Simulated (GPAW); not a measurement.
# Core-hole calculation of the Ti K edge in TiZnO3 (R-3)

Aim: the near-edge shape at the Ti K edge of TiZnO3 (R-3), and what the core hole does to it.

Program: GPAW 26.7.0. Level of theory: X-ray absorption from dipole matrix elements to empty bands, plane-wave PAW LDA. Results are calculated unless marked as measured.

### Step 1. Set-up

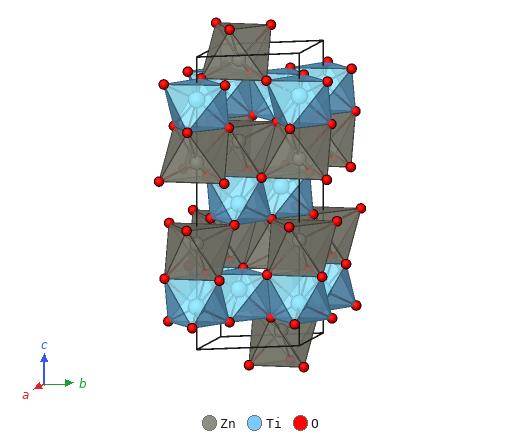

Start, viewed slightly off an axis; zinc grey, titanium blue, oxygen red. This picture shows the conventional cell, with its axes. Some periodic images of atoms are drawn too.

### Step 2. The field without a hole

A plain self-consistent run shows whether there is a gap, which decides the set-up of the core-hole run.

Contents of scf.py:

```python
import numpy as np
from ase import Atoms
from ase.parallel import parprint, paropen
from gpaw import GPAW, PW, FermiDirac, Mixer, MixerDif, setup_paths
from gpaw.test import gen
setup_paths.insert(0, '.')
gen('Ti', name='nch1s', xcname='LDA', corehole=(1, 0, 0), write_xml=True)
from gpaw.mpi import world
world.barrier()

atoms = Atoms('Zn2Ti2O6',
    cell=[[2.56460013, 1.48067258, 4.69462364],
     [-2.56460013, 1.48067258, 4.69462364],
     [0, -2.96134515, 4.69462364]],
    scaled_positions=[[0.360676, 0.360676, 0.360676],
     [0.639324, 0.639324, 0.639324],
     [0.145602, 0.145602, 0.145602],
     [0.854398, 0.854398, 0.854398],
     [0.77646, 0.436772, 0.0505],
     [0.436772, 0.0505, 0.77646],
     [0.0505, 0.77646, 0.436772],
     [0.563228, 0.9495, 0.22354],
     [0.22354, 0.563228, 0.9495],
     [0.9495, 0.22354, 0.563228]],
    pbc=True)
atoms.calc = calc = GPAW(legacy_gpaw=True, mode=PW(500), xc='LDA', setups={2: 'nch1s'},
    kpts={'size': (6, 6, 6), 'gamma': True}, occupations=FermiDirac(0.05),
    charge=0, mixer=Mixer(0.1, 5, 50), maxiter=150,
    convergence={'density': 0.0001}, txt='scf.txt')
energy = atoms.get_potential_energy() + calc.get_reference_energy()
ef = calc.get_fermi_level()
out = dict(energy=energy, fermi=ef, forces=atoms.get_forces().tolist())
parprint(f'all-electron energy {energy:.4f} eV, Fermi level {ef:.4f} eV')
ev = np.array([[calc.get_eigenvalues(k, s) for k in range(len(calc.get_ibz_k_points()))] for s in range(calc.get_number_of_spins())])
out['homo'], out['lumo'], out['counts'] = ev[ev < ef].max(), ev[ev > ef].min(), sorted(set((ev < ef).sum((0, 2)).tolist()))
out['filled'] = (ev[:, 0] < ef).sum(1).tolist()
import json
with paropen('out.json', 'w') as f:
    json.dump(out, f)
```

Launch:

```sh
$ OMP_NUM_THREADS=1 mpirun -n 4 gpaw python scf.py
```

Numbers of over 12 decimals in the logs are rounded to 6 here.

Log:

```text
Input parameters:
  convergence: {density: 0.0001}
  kpts: {gamma: True,
         size: (6, 6, 6)}
  maxiter: 150
  mixer: {backend: pulay,
          beta: 0.1,
          method: separate,
          nmaxold: 5,
          weight: 50}
  mode: {ecut: 500.0,
         name: pw}
  occupations: {fixmagmom: False,
                name: fermi-dirac,
                width: 0.05}
  setups: {2: nch1s}

Initialize ...

[... PAW data sets ...]

Reference energy: -156091.149930  # eV

Spin-paired calculation

[... convergence settings ...]
Symmetries present (total): 1
  [... symmetry matrices ...]

216 k-points: 6 x 6 x 6 Monkhorst-Pack grid + [1/12,1/12,1/12]
112 k-points in the irreducible part of the Brillouin zone
       k-points in crystal coordinates                weights
   0:     0.00000000    0.00000000    0.00000000          1/216
   1:     0.00000000    0.00000000    0.16666667          2/216
   2:     0.00000000    0.00000000    0.33333333          2/216
   3:     0.00000000    0.00000000    0.50000000          1/216
   4:     0.00000000    0.16666667   -0.33333333          2/216
   5:     0.00000000    0.16666667   -0.16666667          2/216
   6:     0.00000000    0.16666667    0.00000000          2/216
   7:     0.00000000    0.16666667    0.16666667          2/216
   8:     0.00000000    0.16666667    0.33333333          2/216
   9:     0.00000000    0.16666667    0.50000000          2/216
          ...
 111:     0.50000000    0.50000000    0.50000000          1/216

Wave functions: Plane wave expansion
  Cutoff energy: 500.000 eV
  Number of coefficients (min, max): 2693, 2742
  Pulay-stress correction: 0.000000 eV/Ang^3 (de/decut=0.000000)
  Using FFTW library
  Wavefunction extrapolation:
    Improved wavefunction reuse through dual PAW basis

Occupation numbers: Fermi-Dirac:
  width: 0.0500  # eV

Eigensolver
   Davidson(niter=2)

Densities:
  Coarse grid: 30*30*30 grid
  Fine grid: 60*60*60 grid
  Total Charge: 0.000000

Density mixing:
  Method: separate
  Backend: pulay
  Linear mixing parameter: 0.1
  old densities: 5
  Width of damping distribution: 1.1
  Damping of long wavelength oscillations: 50

[... Hamiltonian set-up ...]
Number of atoms: 10
Number of atomic orbitals: 68
Number of bands in calculation: 55
Number of valence electrons: 84
Bands to converge: occupied

... initialized

Initializing position-dependent things.

Density initialized from atomic densities
Creating initial wave functions:
  55 bands from LCAO basis set

             Ti

           O Zn
                 O
         O
                O
        O
            ZnO

            Ti

Atomic positions and initial magnetic moments

Positions:
   0 Zn    -0.000000    0.000000    5.079714    ( 0.0000,  0.0000,  0.0000)
   1 Zn     0.000000    0.000000    9.004157    ( 0.0000,  0.0000,  0.0000)
   2 Ti     0.000000    0.000000    2.050640    ( 0.0000,  0.0000,  0.0000)
   3 Ti     0.000000    0.000000   12.033231    ( 0.0000,  0.0000,  0.0000)
   4 O      0.871164    1.646851    5.932746    ( 0.0000,  0.0000,  0.0000)
   5 O      0.990633   -1.577876    5.932746    ( 0.0000,  0.0000,  0.0000)
   6 O     -1.861797   -0.068976    5.932746    ( 0.0000,  0.0000,  0.0000)
   7 O     -0.990633    1.577876    8.151125    ( 0.0000,  0.0000,  0.0000)
   8 O     -0.871164   -1.646851    8.151125    ( 0.0000,  0.0000,  0.0000)
   9 O      1.861797    0.068976    8.151125    ( 0.0000,  0.0000,  0.0000)

Unit cell:
           periodic     x           y           z      points  spacing
  1. axis:    yes    2.564600    1.480673    4.694624    30     0.1412
  2. axis:    yes   -2.564600    1.480673    4.694624    30     0.1412
  3. axis:    yes    0.000000   -2.961345    4.694624    30     0.1412

  Lengths:   5.550591   5.550591   5.550591
  Angles:   55.037769  55.037769  55.037769

Effective grid spacing dv^(1/3) = 0.1582

iter:   1   -86.838801
iter:   2   -81.040295   -0.48  -0.95
iter:   3   -77.143111   -0.73  -1.08
iter:   4   -76.864929   -1.58  -1.41
iter:   5   -76.857894   -0.99  -1.43
iter:   6   -76.607575   -1.94  -1.75
iter:   7   -76.514733   -2.52  -2.07
iter:   8   -76.523795   -3.85  -2.47
iter:   9   -76.513583c  -3.02  -2.45
iter:  10   -76.511389c  -4.47  -2.87
iter:  11   -76.509485c  -4.21  -3.36
iter:  12   -76.508878c  -4.45  -3.59
iter:  13   -76.508860c  -5.09  -3.81
iter:  14   -76.508851c  -6.23  -4.04c
iter:  15   -76.508850c  -7.29  -4.26c
iter:  16   -76.508845c  -6.33  -4.34c
iter:  17   -76.508844c  -7.44c -4.79c

Converged after 17 iterations.

Dipole moment: (0.000000, 0.000000, -0.000000) |e|*Ang

Energy contributions relative to reference atoms: (reference = -156091.149930)

Kinetic:        +59.776503
Potential:      -64.716613
External:        +0.000000
XC:             -71.844403
Entropy (-ST):   -0.000000
Local:           +0.275668
SIC:             +0.000000
--------------------------
Free energy:    -76.508844
Extrapolated:   -76.508844

Showing only first 2 kpts
 Kpt  Band  Eigenvalues  Occupancy
  0    40      4.14422    2.00000
  0    41      4.14423    2.00000
  0    42      7.60013    0.00000
  0    43      8.05557    0.00000

  1    40      3.99231    2.00000
  1    41      4.22821    2.00000
  1    42      7.51742    0.00000
  1    43      7.84821    0.00000

Fermi level: 5.67916

Gap: 3.018 eV
Transition (v -> c):
  (s=0, k=30, n=41, [0.17, -0.17, 0.33]) -> (s=0, k=26, n=42, [0.17, -0.17, -0.33])
Direct/indirect transitions are different
Direct gap: 3.071 eV
Transition at: (s=0, k=20, n=41, [0.17, -0.33, -0.33])

Forces in eV/Ang:
  0 Zn    0.00000   -0.00001    0.04743
  1 Zn   -0.00000    0.00001   -0.04743
  2 Ti   -0.00001    0.00000    0.03703
  3 Ti    0.00001   -0.00000   -0.03703
  4 O    -0.01636   -0.03681    0.06380
  5 O    -0.02371    0.03259    0.06377
  6 O     0.04006    0.00422    0.06377
  7 O     0.02371   -0.03259   -0.06377
  8 O     0.01636    0.03681   -0.06380
  9 O    -0.04006   -0.00422   -0.06377
Scalar-relativistic atomic LDA calculation for Ti (Titanium, Z=22)
Core hole in 1s state (1s occupation: 2.0)
600 radial gridpoints.
|------------------------------------------------|
|------------------------------------------------|
[... the atom generator's iteration count ...]

Energy contributions:
-------------------------
Kinetic:     +858.169401
XC:           -40.035523
Potential:  -1669.760805
-------------------------
Total:       -851.626927

state      eigenvalue         ekin         rmax
-----------------------------------------------
1s^2.0 :  -178.412898   235.142209        0.046
2s^2.0 :   -19.674824    40.676506        0.270
2p^6.0 :   -16.315972    39.591103        0.219
3s^2.0 :    -2.287902     8.427789        0.869
3p^6.0 :    -1.425558     7.161594        0.900
3d^2.0 :    -0.164024     3.704740        0.977
4s^2.0 :    -0.168799     0.875365        2.882
4p^0.0 :    -0.056429     0.465286        3.811
-----------------------------------------------
(units: Bohr and Hartree)

Generating PAW setup
Kinetic energy of the core from tauc = 793.509929
Cutoffs:
rc(s)=2.400
rc(p)=2.000
rc(d)=2.000
rc(vbar)=1.800
rc(comp)=2.300
rc(nct)=2.400

Kinetic energy of the core states: 789.184048
Charge: 0.0
Core electrons: 10.0
Valence electrons: 12.0
Pseudo-core charge: 0.000001
Shape function alpha=1.890
Pseudo-electron charge 6.382666
state    eigenvalue         norm
--------------------------------
3s(2) :    -2.287902     0.302066
4s(2) :    -0.168799     0.990650
3p(6) :    -1.425558     0.436626
4p(0) :    -0.056429     0.981035
3d(2) :    -0.164024     0.588737
*d    :     0.835976
--------------------------------

Diagonalizing with gridspacing h=0.050

state   all-electron     PAW
-------------------------------
3s:      -2.287902    -2.288205
3p:      -1.425558    -1.426242
3d:      -0.164024    -0.164519
*f:                    0.065395
-------------------------------
all-electron energy -156167.6588 eV, Fermi level 5.6792 eV
```

It took 2 min on 4 MPI ranks of Arm Neoverse V2, shared host; peak memory 0.37 GiB.

The mesh shows a gap of 3.02 eV, so the hole is first treated in a charged cell, without the excited electron.

### Step 3. Spectrum without a core hole, Ti atom 3

This cheap baseline ignores the attraction of the hole: it shows the absorber's empty states as they are in the ground state. The data set with a hole of occupation 0 only carries the core orbital.

The absorber has 3 O at 1.89 Å and 3 O at 2.11 Å (distorted octahedral, site symmetry 3).

Contents of xas.py:

```python
import numpy as np
from ase import Atoms
from ase.parallel import parprint, paropen
from gpaw import GPAW, PW, FermiDirac, Mixer, MixerDif, setup_paths
from gpaw.test import gen
setup_paths.insert(0, '.')
gen('Ti', name='nch1s', xcname='LDA', corehole=(1, 0, 0), write_xml=True)
from gpaw.mpi import world
world.barrier()

atoms = Atoms('Zn2Ti2O6',
    cell=[[2.56460013, 1.48067258, 4.69462364],
     [-2.56460013, 1.48067258, 4.69462364],
     [0, -2.96134515, 4.69462364]],
    scaled_positions=[[0.360676, 0.360676, 0.360676],
     [0.639324, 0.639324, 0.639324],
     [0.145602, 0.145602, 0.145602],
     [0.854398, 0.854398, 0.854398],
     [0.77646, 0.436772, 0.0505],
     [0.436772, 0.0505, 0.77646],
     [0.0505, 0.77646, 0.436772],
     [0.563228, 0.9495, 0.22354],
     [0.22354, 0.563228, 0.9495],
     [0.9495, 0.22354, 0.563228]],
    pbc=True)
atoms.calc = calc = GPAW(legacy_gpaw=True, mode=PW(500), xc='LDA', setups={2: 'nch1s'},
    kpts={'size': (6, 6, 6), 'gamma': True}, occupations=FermiDirac(0.02),
    charge=0, mixer=Mixer(0.1, 5, 50), maxiter=150,
    convergence={'density': 0.0001}, txt='scf.txt')
energy = atoms.get_potential_energy() + calc.get_reference_energy()
ef = calc.get_fermi_level()
out = dict(energy=energy, fermi=ef, forces=atoms.get_forces().tolist())
parprint(f'all-electron energy {energy:.4f} eV, Fermi level {ef:.4f} eV')
ev = np.array([[calc.get_eigenvalues(k, s) for k in range(len(calc.get_ibz_k_points()))] for s in range(calc.get_number_of_spins())])
out['homo'], out['lumo'], out['counts'] = ev[ev < ef].max(), ev[ev > ef].min(), sorted(set((ev < ef).sum((0, 2)).tolist()))
out['filled'] = (ev[:, 0] < ef).sum(1).tolist()

from ase.units import Ha
from gpaw.xas import dipole_matrix_elements
nb = int(calc.get_number_of_electrons() / 2) + 77
top, nb = nb, nb + 8 + nb // 12
nscf = calc.fixed_density(kpts={'size': (5, 5, 5), 'gamma': True}, nbands=nb,
    convergence={'bands': top, 'eigenstates': 1e-5}, maxiter=60, txt='nscf.txt')
cell = atoms.cell.array
ops = [cell.T @ U.T @ np.linalg.inv(cell.T) for U in nscf.wfs.kd.symmetry.op_scc]
filled = [42]  # bands filled in the ground state, by spin
E = np.arange(-25, 34, 0.1)
fwhm = np.interp(E, [4, 25], [0.94, 3.5])
Y, X, zero, highest = 0, 0, 1e9, 1e9
for spin in range(nscf.get_number_of_spins()):
    wfs = nscf.wfs
    A = dipole_matrix_elements(wfs.setups[2])
    eps = np.zeros((wfs.kd.nibzkpts, nb))
    d = np.zeros((3, A.shape[1], wfs.kd.nibzkpts, nb), complex)
    for kpt in wfs.kpt_u:
        if kpt.s == spin and 2 in kpt.P_ani:
            eps[kpt.k] = kpt.eps_n * Ha
            d[:, :, kpt.k] = (kpt.weight * wfs.nspins / 2) ** 0.5 * np.inner(A, kpt.P_ani[2])
    world.sum(eps)
    world.sum(d)
    T = np.einsum('amkn,bmkn->abkn', d, d.conj()).real
    T = sum(np.einsum('ai,ijkn,bj->abkn', R, T, R) for R in ops) / len(ops)
    empty = np.ones_like(eps, bool) & (np.arange(nb) >= filled[spin])
    zero, highest = min(zero, eps[empty].min()), min(highest, eps[:, top - 1].min())
    lines = [(eps, T, empty)] if spin == 0 else lines + [(eps, T, empty)]
for eps, T, empty in lines:
    f = np.einsum('aakn->akn', T).reshape(3, -1)
    x = eps.ravel() - zero
    w = np.interp(x, E, fwhm) / 2.35482
    g = np.exp(-0.5 * ((E[:, None] - x) / w) ** 2) / (w * (2 * np.pi) ** 0.5)
    Y = Y + (f * empty.ravel()) @ g.T
    X = X + (f * ~empty.ravel()) @ g.T
out.update(E=E.round(2).tolist(), xas=Y.tolist(), xes=X.tolist(), zero=zero, valid=highest - zero, nk=len(eps), nb=nb)
for i in range(0, len(E), 10):
    parprint(f'{E[i]:7.2f}', *(f'{v:10.3e}' for v in Y[:, i]))
import json
with paropen('out.json', 'w') as f:
    json.dump(out, f)
```

Launch:

```sh
$ OMP_NUM_THREADS=1 mpirun -n 4 gpaw python xas.py
```

Log:

```text
Input parameters:
  convergence: {density: 0.0001}
  kpts: {gamma: True,
         size: (6, 6, 6)}
  maxiter: 150
  mixer: {backend: pulay,
          beta: 0.1,
          method: separate,
          nmaxold: 5,
          weight: 50}
  mode: {ecut: 500.0,
         name: pw}
  occupations: {fixmagmom: False,
                name: fermi-dirac,
                width: 0.02}
  setups: {2: nch1s}

Initialize ...

[...]
*d    :     0.835976
--------------------------------

Diagonalizing with gridspacing h=0.050

state   all-electron     PAW
-------------------------------
3s:      -2.287902    -2.288205
3p:      -1.425558    -1.426242
3d:      -0.164024    -0.164519
*f:                    0.065395
-------------------------------
all-electron energy -156167.6588 eV, Fermi level 5.7792 eV
[...]
32.00  6.936e-07  6.936e-07  4.168e-07
  33.00  6.940e-07  6.940e-07  4.674e-07
[key lines of the parts left out:]
Converged after 17 iterations.
Dipole moment: (0.000000, 0.000000, -0.000000) |e|*Ang
Free energy:    -76.508844
Fermi level: 5.77915
```

Run time: 3.9 min. Hardware: 4 MPI ranks; peak memory 0.59 GiB.

The Ti K spectrum, Ti atom 3, no core hole (energy from the lowest empty level; intensity scaled to a mean of 1 over the first 20 eV; polarised curves are means over the symmetry-equivalent atoms):

| E (eV) | isotropic | ε ⊥ c | ε ∥ c |
| --- | --- | --- | --- |
| -2.0 | 0.00 | 0.00 | 0.00 |
| -0.5 | 0.01 | 0.02 | 0.01 |
| 1.0 | 0.22 | 0.24 | 0.19 |
| 2.5 | 0.35 | 0.43 | 0.19 |
| 4.0 | 0.32 | 0.43 | 0.09 |
| 5.5 | 0.11 | 0.13 | 0.06 |
| 7.0 | 0.34 | 0.29 | 0.44 |
| 8.5 | 0.40 | 0.28 | 0.65 |
| 10.0 | 0.46 | 0.37 | 0.64 |
| 11.5 | 1.14 | 1.15 | 1.14 |
| 13.0 | 1.74 | 1.43 | 2.37 |
| 14.5 | 1.47 | 0.97 | 2.47 |
| 16.0 | 1.52 | 1.15 | 2.26 |
| 17.5 | 2.30 | 2.37 | 2.18 |
| 19.0 | 2.55 | 2.94 | 1.78 |
| 20.5 | 1.91 | 2.16 | 1.42 |
| 22.0 | 1.53 | 1.62 | 1.36 |
| 23.5 | 1.27 | 1.24 | 1.35 |
| 25.0 | 1.10 | 1.01 | 1.28 |
| 26.5 | 1.12 | 1.00 | 1.34 |
| 28.0 | 1.23 | 1.17 | 1.34 |
| 29.5 | 1.34 | 1.43 | 1.15 |
| 31.0 | 1.42 | 1.63 | 0.99 |

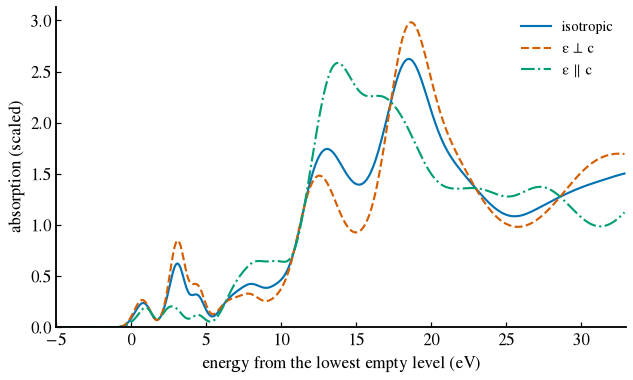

The Ti K edge, Ti atom 3, no core hole: main maxima at 3.1, 13.1 and 18.5 eV.

Main maxima below 30 eV (height): 0.8 eV (0.24), 3.1 eV (0.62), 13.1 eV (1.74) and 18.5 eV (2.62). A K edge sees empty p states. The weak features of the first eV are p character mixed into the empty d bands; the main 4p edge lies above them.

The same matrix elements for filled bands give the Ti K emission of Ti atom 3 (ground-state approximation; energy from the lowest empty level, largest value 1):

| E (eV) | emission |
| --- | --- |
| -24.0 | 0.00 |
| -22.5 | 0.00 |
| -21.0 | 0.00 |
| -19.5 | 0.53 |
| -18.0 | 0.10 |
| -16.5 | 0.00 |
| -15.0 | 0.00 |
| -13.5 | 0.00 |
| -12.0 | 0.00 |
| -10.5 | 0.00 |
| -9.0 | 0.02 |
| -7.5 | 0.30 |
| -6.0 | 0.29 |
| -4.5 | 0.54 |
| -3.0 | 0.16 |
| -1.5 | 0.00 |
| 0.0 | 0.00 |
| 1.5 | 0.00 |
| 3.0 | 0.00 |

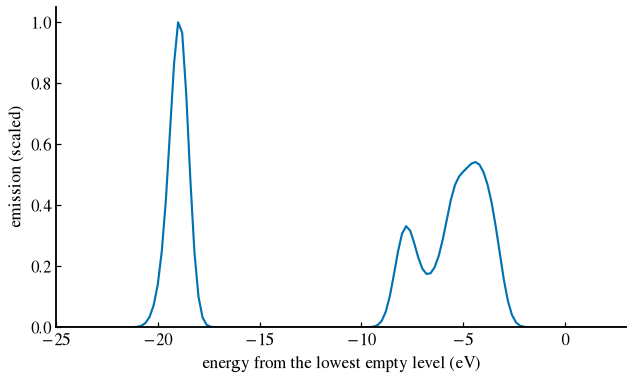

X-ray emission from the filled bands.

Emission maxima: -19.0 eV (1.00), -7.8 eV (0.33) and -4.4 eV (0.54).

### Step 4. Supercell without a hole, the energy reference

The photon energy needs a difference of total energies, so the cell and mesh of the coming hole run are first run without a hole.

Contents of scf.py:

```python
import numpy as np
from ase import Atoms
from ase.parallel import parprint, paropen
from gpaw import GPAW, PW, FermiDirac, Mixer, MixerDif, setup_paths
from gpaw.test import gen
setup_paths.insert(0, '.')
gen('Ti', name='nch1s', xcname='LDA', corehole=(1, 0, 0), write_xml=True)
from gpaw.mpi import world
world.barrier()

atoms = Atoms('Zn6Ti6O18',
    cell=[[0, -2.96134515, 4.69462364],
     [0, 5.9226903, 4.69462364],
     [-7.69380039, -4.44201773, 0]],
    scaled_positions=[[0.721352, 0.360676, 0],
     [0.05468533, 0.02734267, 0.33333333],
     [0.38801867, 0.69400933, 0.66666667],
     [0.278648, 0.639324, 0],
     [0.61198133, 0.30599067, 0.33333333],
     [0.94531467, 0.97265733, 0.66666667],
     [0.291204, 0.145602, 0],
     [0.62453733, 0.81226867, 0.33333333],
     [0.95787067, 0.47893533, 0.66666667],
     [0.708796, 0.854398, 0],
     [0.04212933, 0.52106467, 0.33333333],
     [0.37546267, 0.18773133, 0.66666667],
     [0.71373067, 0.55000133, 0.88677067],
     [0.047064, 0.216668, 0.220104],
     [0.38039733, 0.88333467, 0.55343733],
     [0.08447467, 0.17925733, 0.87124267],
     [0.417808, 0.845924, 0.204576],
     [0.75114133, 0.51259067, 0.53790933],
     [0.72925867, 0.53447333, 0.24198667],
     [0.062592, 0.20114, 0.57532],
     [0.39592533, 0.86780667, 0.90865333],
     [0.91552533, 0.82074267, 0.12875733],
     [0.24885867, 0.48740933, 0.46209067],
     [0.582192, 0.154076, 0.795424],
     [0.28626933, 0.44999867, 0.11322933],
     [0.61960267, 0.11666533, 0.44656267],
     [0.952936, 0.783332, 0.779896],
     [0.27074133, 0.46552667, 0.75801333],
     [0.60407467, 0.13219333, 0.09134667],
     [0.937408, 0.79886, 0.42468]],
    pbc=True)
atoms.calc = calc = GPAW(legacy_gpaw=True, mode=PW(500), xc='LDA', setups={6: 'nch1s'},
    kpts={'size': (4, 3, 3), 'gamma': True}, occupations=FermiDirac(0.02),
    charge=0, mixer=Mixer(0.1, 5, 50), maxiter=150,
    convergence={'density': 0.0001}, txt='scf.txt')
energy = atoms.get_potential_energy() + calc.get_reference_energy()
ef = calc.get_fermi_level()
out = dict(energy=energy, fermi=ef, forces=atoms.get_forces().tolist())
parprint(f'all-electron energy {energy:.4f} eV, Fermi level {ef:.4f} eV')
ev = np.array([[calc.get_eigenvalues(k, s) for k in range(len(calc.get_ibz_k_points()))] for s in range(calc.get_number_of_spins())])
out['homo'], out['lumo'], out['counts'] = ev[ev < ef].max(), ev[ev > ef].min(), sorted(set((ev < ef).sum((0, 2)).tolist()))
out['filled'] = (ev[:, 0] < ef).sum(1).tolist()
import json
with paropen('out.json', 'w') as f:
    json.dump(out, f)
```

Launch:

```sh
$ OMP_NUM_THREADS=1 mpirun -n 4 gpaw python scf.py
```

Log:

```text
Input parameters:
  convergence: {density: 0.0001}
  kpts: {gamma: True,
         size: (4, 3, 3)}
  maxiter: 150
  mixer: {backend: pulay,
          beta: 0.1,
          method: separate,
          nmaxold: 5,
          weight: 50}
  mode: {ecut: 500.0,
         name: pw}
  occupations: {fixmagmom: False,
                name: fermi-dirac,
                width: 0.02}
  setups: {6: nch1s}

Initialize ...

[...]
4s(2) :    -0.168799     0.990650
3p(6) :    -1.425558     0.436626
4p(0) :    -0.056429     0.981035
3d(2) :    -0.164024     0.588737
*d    :     0.835976
--------------------------------

Diagonalizing with gridspacing h=0.050

state   all-electron     PAW
-------------------------------
3s:      -2.287902    -2.288205
3p:      -1.425558    -1.426242
3d:      -0.164024    -0.164519
*f:                    0.065395
-------------------------------
all-electron energy -468502.9678 eV, Fermi level 5.7798 eV
[key lines of the parts left out:]
Converged after 23 iterations.
Dipole moment: (0.000000, -0.000000, -0.000000) |e|*Ang
Free energy:   -229.517989
Fermi level: 5.77979
```

Run time: 5.7 min. Hardware: 4 MPI ranks; peak memory 0.64 GiB.

Reference energy: -468502.968 eV with the cores included.

[end of part 1 of 2]

[Banner, clock and machine lines of the logs are left out without a mark of their own.]

[Logs are printed without paths, hosts, clocks, repeated set-up lines and the standing remarks that a program may print on its own settings, such as how far it seeks lower states.]

[Hosts, paths, dates, database ids (printed as entryN), source tags and the programs' standing remarks are cut or masked in the printed files.]

[Lists of maxima count a maximum above −3 eV only where it reaches 4 % of the highest in the window and stands out from its surroundings by 2 % of it (1.5 % where it reaches 55 %); shoulders and weaker maxima are passed over, and of the rest the first, up to two pre-edge ones and the few strongest are named.]
